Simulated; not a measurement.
# Cu on the Zn site in ZnO: how the atoms around it move

Cu on the Zn site in ZnO, a crystal with space group P6₃mc: neutral, in a supercell of 72 atoms whose total spin moment was set to 1 μB. The atoms were relaxed with r²SCAN.

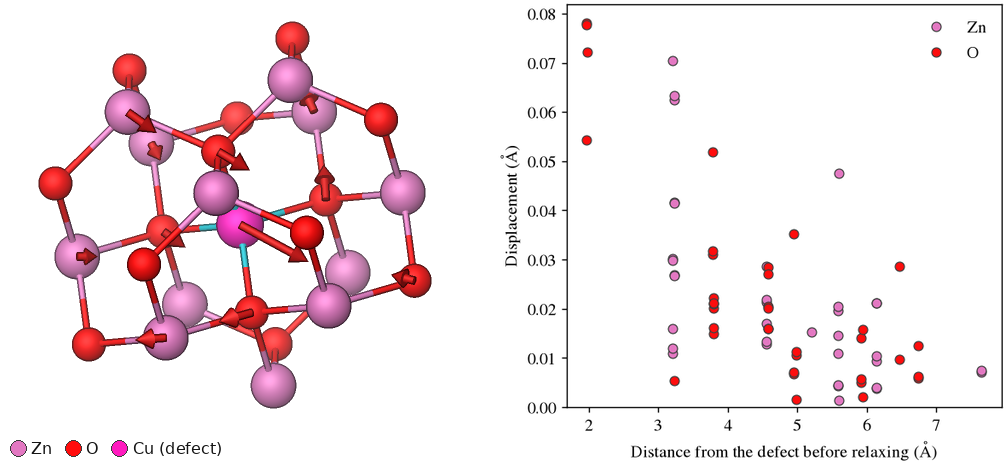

Left: the surroundings of the defect before relaxing, with arrows 10 times as long as the displacements. Right: how far each other atom moves.

The nearest neighbours of the Cu atom are four O. Some of them move toward it and others away: O from 1.97–1.98 Å to 1.92–2.05 Å. Most of their motion is sideways. Cu itself leaves the site's centre by 0.15 Å. The largest displacement of another atom is 0.08 Å; beyond 4.9 Å, half the shortest distance between a defect and its periodic image, no atom moves by more than 0.05 Å.

The run (relaxation of atoms, r2SCAN, spin-polarised, Zn35CuO36, 72 atoms, k-mesh 1×1×1, cutoff 500 eV) took 5.1 min on 8 threads of Arm Neoverse V2, shared host.
